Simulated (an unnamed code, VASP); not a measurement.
# Cross-check of NiTe2 (Melonite) between VASP and the unnamed code

Wanted: the spread between two codes on one cell, functional and k mesh.

Program: the unnamed code. Level of theory: plane waves, with VASP 6.6.1 beside it; single point at PBE, DFT+U. Results are calculated unless marked as measured.

The database entry behind the starting cell differs from later determinations by our own check (c about 0.7 % long), so it need not match the best structure at ambient conditions.

## 1. The starting structure

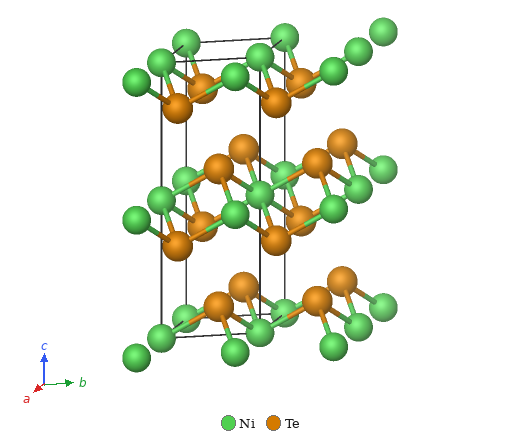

The cell as given, slightly off an axis (nickel green, tellurium orange). 2×2×1 cells are drawn. Bonds to atoms that aren't drawn are left out. Some periodic images of atoms are drawn too.

## 2. VASP: single point, PBE, DFT+U

With cell and atoms fixed, the geometry can't cause a difference; cores, projectors, grids and the points listed under the comparison can.

Lines of VASP's logs that name or quote its potential files are left out.

Contents of INCAR:

```
SYSTEM = NiTe2
PREC = Accurate
ENCUT = 350
EDIFF = 1E-06
NELM = 150
ISMEAR = -1
SIGMA = 0.1
LREAL = .FALSE.
ALGO = Normal
GGA = PE
NBANDS = 31
ISPIN = 2
MAGMOM = 2 -2 0 0 0 0
LDAU = .TRUE.
LDAUTYPE = 2
LDAUL = 2 -1
LDAUU = 6 0
LDAUJ = 0 0
LDAUPRINT = 1
LASPH = .TRUE.
LMAXMIX = 4
LORBIT = 11
LWAVE = .FALSE.
LCHARG = .FALSE.
KPAR = 4
AMIX = 0.2
BMIX = 1E-04
AMIX_MAG = 0.8
BMIX_MAG = 1E-04
```

Contents of POSCAR:

```
NiTe2
1.0
    3.8610000000      0.0000000000      0.0000000000
   -1.9305000000      3.3437240840      0.0000000000
    0.0000000000      0.0000000000     10.5940000000
Ni Te
2 4
Direct
    0.0000000000      0.0000000000      0.0000000000
    0.0000000000      0.0000000000      0.5000000000
    0.3333333333      0.6666666667      0.1250000000
    0.3333333333      0.6666666667      0.6250000000
    0.6666666667      0.3333333333      0.3750000000
    0.6666666667      0.3333333333      0.8750000000
```

Contents of KPOINTS:

```
Automatic mesh
0
Gamma
8 8 3
0 0 0
```

Potentials, in the order of the species: Ni and Te (PBE family, release 64).

On the command line:

```bash
> mpirun -np 4 vasp_std
```

Numbers of over 12 decimals in the logs are rounded to 6 here.

The log of the run:

```text
[banner, memory and clock lines left out]
running    4 mpi-ranks, on    1 nodes
 distrk:  each k-point on    1 cores,    4 groups
 distr:  one band on    1 cores,    1 groups

 POSCAR found type information on POSCAR NiTe
 POSCAR found :  2 types and       6 ions
 LDA part: xc-table for (Slater+PW92), standard interpolation
 POSCAR, INCAR and KPOINTS ok, starting setup
 FFT: planning ... GRIDC
 FFT: planning ... GRID_SOFT
 FFT: planning ... GRID
 WAVECAR not read
 entering main loop
       N       E                     dE             d eps       ncg     rms          rms(c)
DAV:   1     0.240519488018E+03    0.24052E+03   -0.13983E+04  3116   0.977E+02
DAV:   2     0.281637064341E+01   -0.23770E+03   -0.22854E+03  3404   0.246E+02
DAV:   3    -0.160364671622E+02   -0.18853E+02   -0.18458E+02  3682   0.843E+01
DAV:   4    -0.165224127358E+02   -0.48595E+00   -0.48519E+00  3852   0.138E+01
DAV:   5    -0.165362517641E+02   -0.13839E-01   -0.13838E-01  3934   0.237E+00    0.179E+01
DAV:   6    -0.176016431147E+02   -0.10654E+01   -0.47046E+00  3944   0.274E+01    0.138E+01
DAV:   7    -0.176841903025E+02   -0.82547E-01   -0.18301E+00  3908   0.292E+01    0.899E+00
DAV:   8    -0.177347872091E+02   -0.50597E-01   -0.11425E+00  4757   0.144E+01    0.471E+00
DAV:   9    -0.177962746286E+02   -0.61487E-01   -0.51553E-01  3877   0.937E+00    0.275E+00
DAV:  10    -0.178286694249E+02   -0.32395E-01   -0.14799E-01  4938   0.658E+00    0.938E-01
DAV:  11    -0.178351326269E+02   -0.64632E-02   -0.36394E-02  4121   0.311E+00    0.594E-01
DAV:  12    -0.178368580730E+02   -0.17254E-02   -0.88410E-03  4427   0.124E+00    0.359E-01
DAV:  13    -0.178366425123E+02    0.21556E-03   -0.34672E-03  3765   0.714E-01    0.145E-01
DAV:  14    -0.178368861139E+02   -0.24360E-03   -0.58553E-04  4990   0.436E-01    0.110E-01
[...]
DAV:  22    -0.178377082518E+02   -0.73220E-04   -0.75306E-04  5182   0.397E-01    0.240E-02
DAV:  23    -0.178377724912E+02   -0.64239E-04   -0.56067E-04  4995   0.300E-01    0.210E-02
DAV:  24    -0.178378214921E+02   -0.49001E-04   -0.60895E-04  5501   0.361E-01    0.164E-02
DAV:  25    -0.178378612408E+02   -0.39749E-04   -0.74165E-04  5309   0.374E-01    0.148E-02
DAV:  26    -0.178378936781E+02   -0.32437E-04   -0.16652E-04  4742   0.149E-01    0.127E-02
DAV:  27    -0.178379039134E+02   -0.10235E-04   -0.42871E-05  4732   0.866E-02    0.105E-02
DAV:  28    -0.178379064542E+02   -0.25409E-05   -0.53493E-06  3031   0.167E-02    0.110E-02
DAV:  29    -0.178379064669E+02   -0.12688E-07   -0.11768E-07  1823   0.440E-03
   1 F= -.17837906E+02 E0= -.17778149E+02  d E =-.119514E+00  mag=     0.0000
```

Hardware: 4 MPI ranks of AMD EPYC 9R45 (Zen 5), shared host.

OUTCAR, selected parts (step 2):

```text
ion  position               nearest neighbor table
   1  0.000  0.000  0.000-   3 2.59   6 2.59   3 2.59   6 2.59   6 2.59   3 2.59
   2  0.000  0.000  0.500-   4 2.59   5 2.59   4 2.59   5 2.59   5 2.59   4 2.59
   3  0.333  0.667  0.125-   1 2.59   1 2.59   1 2.59   5 3.46   6 3.46   5 3.46   6 3.46   6 3.46
                             5 3.46
   4  0.333  0.667  0.625-   2 2.59   2 2.59   2 2.59   5 3.46   6 3.46   5 3.46   6 3.46   6 3.46
                             5 3.46
   5  0.667  0.333  0.375-   2 2.59   2 2.59   2 2.59   4 3.46   3 3.46   4 3.46   3 3.46   4 3.46
                             3 3.46
   6  0.667  0.333  0.875-   1 2.59   1 2.59   1 2.59   4 3.46   3 3.46   4 3.46   3 3.46   4 3.46
                             3 3.46

  LATTYP: Found a hexagonal cell.
 ALAT       =     3.8610000000
 C/A-ratio  =     2.7438487438

 Subroutine GETGRP returns: Found 12 space group operations
 (whereof 12 operations were pure point group operations)

The static configuration has the point symmetry D_3d.

 Found     25 irreducible k-points:

   k-points           NKPTS =     25   k-points in BZ     NKDIM =     25   number of bands    NBANDS=     31

   dimension x,y,z NGX =    24 NGY =   24 NGZ =   70
   dimension x,y,z NGXF=    48 NGYF=   48 NGZF=  140

   ENCUT  =  350.0 eV  25.72 Ry    5.07 a.u.   5.89  5.89 16.16*2*pi/ulx,y,z

   NELECT =      44.0000    total number of electrons

 k-points in reciprocal lattice and weights: Automatic mesh
   0.00000000  0.00000000  0.00000000       0.005
   0.12500000  0.00000000  0.00000000       0.031
   0.25000000  0.00000000  0.00000000       0.031
   0.37500000 -0.00000000  0.00000000       0.031
   0.50000000  0.00000000  0.00000000       0.016
   0.12500000  0.12500000  0.00000000       0.031
   0.25000000  0.12500000  0.00000000       0.062
   0.37500000  0.12500000  0.00000000       0.062
   0.25000000  0.25000000  0.00000000       0.031
[...]
0.25000000  0.25000000  0.33333333       0.062
   0.37500000  0.25000000  0.33333333       0.062

atom =   1  type =  1  l = 2

 onsite density matrix

spin component  1

  0.8790  0.0000 -0.0000  0.0786 -0.0000
  0.0000  0.8300 -0.0000  0.0000  0.0786
 -0.0000 -0.0000  0.9333 -0.0000 -0.0000
  0.0786  0.0000 -0.0000  0.8300 -0.0000
 -0.0000  0.0786 -0.0000 -0.0000  0.8790

spin component  2

  0.8767  0.0000 -0.0000  0.0816 -0.0000
  0.0000  0.8258 -0.0000  0.0000  0.0816
 -0.0000 -0.0000  0.9331 -0.0000 -0.0000
  0.0816  0.0000 -0.0000  0.8258 -0.0000
 -0.0000  0.0816 -0.0000 -0.0000  0.8767

 occupancies and eigenvectors

  o =  0.7658  v =  0.0000  0.0000  0.0000  0.0000  0.0000  0.0000  0.8055 -0.0000 -0.0000 -0.5926      0.0000  0.0000  0.0000  0.0000  0.0000  0.0000  0.0000  0.0000  0.0000  0.0000
  o =  0.7658  v =  0.0000  0.0000  0.0000  0.0000  0.0000 -0.5926  0.0000 -0.0000  0.8055 -0.0000      0.0000  0.0000  0.0000  0.0000  0.0000  0.0000  0.0000  0.0000  0.0000  0.0000
  o =  0.7722  v =  0.0000  0.8055 -0.0000 -0.0000 -0.5926  0.0000  0.0000  0.0000  0.0000  0.0000      0.0000  0.0000  0.0000  0.0000  0.0000  0.0000  0.0000  0.0000  0.0000  0.0000
  o =  0.7722  v = -0.5926  0.0000 -0.0000  0.8055 -0.0000  0.0000  0.0000  0.0000  0.0000  0.0000      0.0000  0.0000  0.0000  0.0000  0.0000  0.0000  0.0000  0.0000  0.0000  0.0000
  o =  0.9331  v =  0.0000  0.0000  0.0000  0.0000  0.0000  0.0000  0.0000  1.0000  0.0000  0.0000      0.0000  0.0000  0.0000  0.0000  0.0000  0.0000  0.0000  0.0000  0.0000  0.0000
  o =  0.9333  v =  0.0000  0.0000  1.0000  0.0000  0.0000  0.0000  0.0000  0.0000  0.0000  0.0000      0.0000  0.0000  0.0000  0.0000  0.0000  0.0000  0.0000  0.0000  0.0000  0.0000
  o =  0.9367  v =  0.0000  0.0000  0.0000  0.0000  0.0000  0.0000 -0.5926  0.0000 -0.0000 -0.8055      0.0000  0.0000  0.0000  0.0000  0.0000  0.0000  0.0000  0.0000  0.0000  0.0000
  o =  0.9367  v =  0.0000  0.0000  0.0000  0.0000  0.0000 -0.8055  0.0000  0.0000 -0.5926  0.0000      0.0000  0.0000  0.0000  0.0000  0.0000  0.0000  0.0000  0.0000  0.0000  0.0000
  o =  0.9369  v =  0.0000 -0.5926  0.0000 -0.0000 -0.8055  0.0000  0.0000  0.0000  0.0000  0.0000      0.0000  0.0000  0.0000  0.0000  0.0000  0.0000  0.0000  0.0000  0.0000  0.0000
[...]
o =  0.7658  v = -0.5926  0.0000 -0.0000  0.8055 -0.0000  0.0000  0.0000  0.0000  0.0000  0.0000      0.0000  0.0000  0.0000  0.0000  0.0000  0.0000  0.0000  0.0000  0.0000  0.0000
  o =  0.7722  v =  0.0000  0.0000  0.0000  0.0000  0.0000  0.0000  0.8055 -0.0000 -0.0000 -0.5926      0.0000  0.0000  0.0000  0.0000  0.0000  0.0000  0.0000  0.0000  0.0000  0.0000
  o =  0.7722  v =  0.0000  0.0000  0.0000  0.0000  0.0000 -0.5926  0.0000 -0.0000  0.8055 -0.0000      0.0000  0.0000  0.0000  0.0000  0.0000  0.0000  0.0000  0.0000  0.0000  0.0000
  o =  0.9331  v =  0.0000  0.0000  1.0000  0.0000  0.0000  0.0000  0.0000  0.0000  0.0000  0.0000      0.0000  0.0000  0.0000  0.0000  0.0000  0.0000  0.0000  0.0000  0.0000  0.0000
  o =  0.9333  v =  0.0000  0.0000  0.0000  0.0000  0.0000  0.0000  0.0000  1.0000  0.0000  0.0000      0.0000  0.0000  0.0000  0.0000  0.0000  0.0000  0.0000  0.0000  0.0000  0.0000
  o =  0.9367  v =  0.0000 -0.5926  0.0000 -0.0000 -0.8055  0.0000  0.0000  0.0000  0.0000  0.0000      0.0000  0.0000  0.0000  0.0000  0.0000  0.0000  0.0000  0.0000  0.0000  0.0000
  o =  0.9367  v = -0.8055  0.0000  0.0000 -0.5926  0.0000  0.0000  0.0000  0.0000  0.0000  0.0000      0.0000  0.0000  0.0000  0.0000  0.0000  0.0000  0.0000  0.0000  0.0000  0.0000
  o =  0.9369  v =  0.0000  0.0000  0.0000  0.0000  0.0000  0.0000 -0.5926  0.0000 -0.0000 -0.8055      0.0000  0.0000  0.0000  0.0000  0.0000  0.0000  0.0000  0.0000  0.0000  0.0000
  o =  0.9369  v =  0.0000  0.0000  0.0000  0.0000  0.0000 -0.8055  0.0000  0.0000 -0.5926  0.0000      0.0000  0.0000  0.0000  0.0000  0.0000  0.0000  0.0000  0.0000  0.0000  0.0000

 average (electrostatic) potential at core
       1 -82.2353       2 -82.2353       3 -87.0255       4 -87.0255       5 -87.0255
       6 -87.0255

 E-fermi :   7.9006

 spin component 1
 k-point     1 :       0.0000    0.0000    0.0000
  band No.  band energies     occupation
    ...
     15       5.3084      1.00000
     16       6.2232      1.00000
     17       6.8599      0.99997
     18       7.7992      0.73399
     19       7.7992      0.73399
     20       8.3807      0.00816
     21       8.3807      0.00816
     22       8.7902      0.00014
     23       8.7902      0.00014
     24       9.5396      0.00000
    ...

 k-point     2 :       0.1250    0.0000    0.0000
  band No.  band energies     occupation
    ...
     17       6.6328      1.00000
     18       6.9147      0.99995
     19       7.5362      0.97453
     20       7.6151      0.94560
     21       7.8590      0.60255
     22       8.4715      0.00331
     23       8.6878      0.00038
     24       9.1684      0.00000
     25       9.4189      0.00000
     26      10.0746      0.00000
    ...

 k-point     3 :       0.2500    0.0000    0.0000
  band No.  band energies     occupation
    ...
     18       6.5299      1.00000
     19       6.5597      1.00000
     20       7.0923      0.99969
     21       7.3509      0.99592
     22       7.4578      0.98821
     23       8.4584      0.00377
     24       8.6424      0.00060
     25       9.3293      0.00000
     26       9.8019      0.00000
     27      12.0189      0.00000
    ...

 k-point     4 :       0.3750   -0.0000    0.0000
  band No.  band energies     occupation
    ...
     18       5.5508      1.00000
     19       5.7400      1.00000
     20       6.2745      1.00000
     21       6.4437      1.00000
     22       7.6510      0.92389
     23       8.3056      0.01713
     24       8.3660      0.00943
     25       8.7905      0.00014
     26       9.9010      0.00000
     27      11.3967      0.00000
    ...

 k-point     5 :       0.5000    0.0000    0.0000
  band No.  band energies     occupation
    ...
     19       5.2988      1.00000
     20       5.7751      1.00000
     21       6.0976      1.00000
     22       7.6356      0.93405
     23       7.8183      0.69494
     24       8.2875      0.02046
     25       9.0120      0.00001
     26       9.9118      0.00000
     27      11.2043      0.00000
     28      12.4411      0.00000
    ...

 k-point     6 :       0.1250    0.1250    0.0000
  band No.  band energies     occupation
    ...
     17       5.9142      1.00000
     18       6.2523      1.00000
     19       6.5164      1.00000
     20       7.2889      0.99780
     21       7.5575      0.96868
     22       8.0148      0.24204
     23       8.6706      0.00045
     24       8.8200      0.00010
     25       9.0422      0.00001
     26       9.7258      0.00000
    ...

  Total       -1.3809203     -1.3809203     -1.1941180      0.0000000      0.0000000      0.0000000
  in kB      -16.1766654    -16.1766654    -13.9883860      0.0000000      0.0000000      0.0000000
  external PRESSURE =     -15.4472389 kB  Pullay stress =       0.0000000 kB

  energy-cutoff  :      350.00
  volume of cell :      136.77
      direct lattice vectors                 reciprocal lattice vectors
     3.861000000  0.000000000  0.000000000     0.259000259  0.149533869  0.000000000
    -1.930500000  3.343724084  0.000000000     0.000000000  0.299067739  0.000000000
     0.000000000  0.000000000 10.594000000     0.000000000  0.000000000  0.094393053

 POSITION                                       TOTAL-FORCE (eV/Angst)
 -----------------------------------------------------------------------------------
      0.00000      0.00000      0.00000         0.000000      0.000000     -0.000000
      0.00000      0.00000      5.29700         0.000000      0.000000     -0.000000
     -0.00000      2.22915      1.32425        -0.000000      0.000000     -0.208065
     -0.00000      2.22915      6.62125         0.000000     -0.000000     -0.208065
      1.93050      1.11457      3.97275        -0.000000      0.000000      0.208065
      1.93050      1.11457      9.26975         0.000000     -0.000000      0.208065
 -----------------------------------------------------------------------------------
    total drift:                               -0.000000      0.000000      0.000000

  FREE ENERGIE OF THE ION-ELECTRON SYSTEM (eV)
  ---------------------------------------------------
  free  energy   TOTEN  =       -17.8379064669 eV

  energy  without entropy=      -17.7183924921  energy(sigma->0) =      -17.77814948

 total charge
# of ion       s       p       d       tot
------------------------------------------
    1        0.406   0.453   8.657   9.515
    2        0.406   0.453   8.657   9.515
    3        1.406   1.847   0.056   3.309
    4        1.406   1.847   0.056   3.309
    5        1.406   1.847   0.056   3.309
    6        1.406   1.847   0.056   3.309
--------------------------------------------------
tot          6.435   8.293  17.537  32.265

 magnetization (x)
# of ion       s       p       d       tot
------------------------------------------
    1        0.000   0.000   0.013   0.013
    2       -0.000  -0.000  -0.013  -0.013
    3        0.000  -0.002  -0.000  -0.001
    4       -0.000   0.002   0.000   0.001
    5       -0.000   0.002   0.000   0.001
    6        0.000  -0.002  -0.000  -0.001
--------------------------------------------------
tot          0.000   0.000   0.000   0.000

[... 1 further part left out ...]
```

The run ends at a pressure of -1.54 GPa, with forces up to 0.21 eV/Å.

(Part 1 of 2 ends here.)

[Lines on the potential files, build, host, timing and source positions are cut from VASP's logs without a mark.]

[Logs are printed without paths, hosts, clocks, repeated set-up lines and the standing remarks that a program may print on its own settings, such as how far it seeks lower states.]

[Hosts, paths, dates, database ids (printed as entryN), source tags and the programs' standing remarks are cut or masked in the printed files.]
